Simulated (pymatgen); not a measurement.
# The Debye–Waller factor in a powder pattern: ScBe₁₃

ScBe₁₃ in the cubic space group Fm3̄c; a = 10.046 Å (computed by DFT). The lines were computed for Mo Kα radiation (0.7107 Å) by kinematic theory, once with the atoms at rest and then with B factors that average 1.67 Å², 3.35 Å² and 6.70 Å². Each pattern is scaled to its strongest line; the right panel compares each line with its height for atoms at rest, relative to the line at the lowest angle.

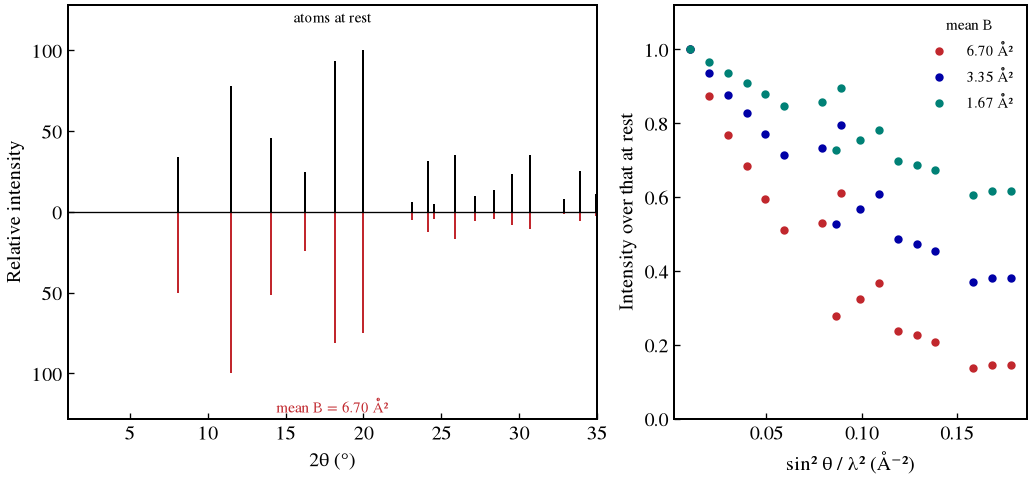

Thermal motion leaves every line where it is and weakens it by exp(−2B sin² θ/λ²), the more the higher the angle. (660) at 34.94°, the line at the highest angle that all runs share, keeps 15 % of its intensity when B averages 6.70 Å², measured against (200) at 8.11°. The formula with that mean B gives 10 %. The difference comes from the atoms' unlike B factors, which weigh differently in each line. The structure is taken as given: this run doesn't tell whether it is the form that the compound takes at room conditions.

Run times and hardware (pymatgen, X-ray powder pattern, ScBe13): 4 runs, 2.5 to 5.8 s each, on 1 thread of Arm Neoverse N1, shared host.
